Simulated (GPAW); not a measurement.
# SnS₂: the dielectric function

Berndtite-2T (SnS₂), trigonal, space group P3̄m1 (No. 164); a = 3.639 Å and c = 5.868 Å. The response was computed with LDA in GPAW, in the random-phase approximation with local fields, on a mesh of 24 × 24 × 12 k-points, with Lorentzian lines of 0.20 eV full width, widened afterwards by a Gaussian of 0.27 eV to dampen the ripples of the k-mesh.

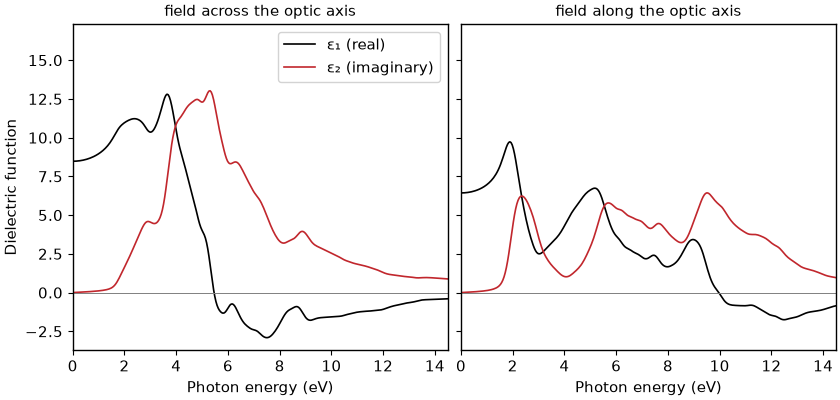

With the ions held still, the dielectric constant at zero frequency is 8.47 with the field across the optic axis; its root, 2.91, is the refractive index between the lattice vibrations and the gap. ε₂ is largest at 5.3 eV, where it reaches 13.0. ε₁ turns negative at 5.5 eV. With the field along the optic axis, ε₁ starts from 6.43 (an index of 2.54). ε₂ is largest at 9.5 eV (6.43) and almost as large at 2.4 eV, with a further clear peak at 5.7 eV. ε₁ turns negative at 10.0 eV. The smallest vertical gap on the mesh is 1.73 eV.

Small bumps, above all near the onset, can be left over from the k-mesh. Excitons are missing, so measured absorption is stronger near its onset. The smallest gap of all, 1.20 eV on the mesh, is indirect; the weak absorption that sets in there needs phonons and is missing here. LDA as a rule gives too small gaps, so direct absorption probably starts at a higher energy in the real crystal. Spin–orbit coupling, sizeable for Sn, isn't included.

Measured cost of this study's runs, whether or not they are used above (GPAW, LDA, SnS2, 3 atoms, cutoff 450 eV), all on 1 thread of AMD EPYC 7R43 (Zen 3), shared host:

| run | k-mesh | local-field cutoff | wall time |
| --- | --- | --- | --- |
| SCF | 9×9×4 | – | 16 s |
| states at fixed density | 24×24×12 | – | 15 min |
| dielectric function | 24×24×12 | 100 eV | 2.9 min |

Each time is that of one step. Some steps read the files of earlier runs, which need not all be listed here.
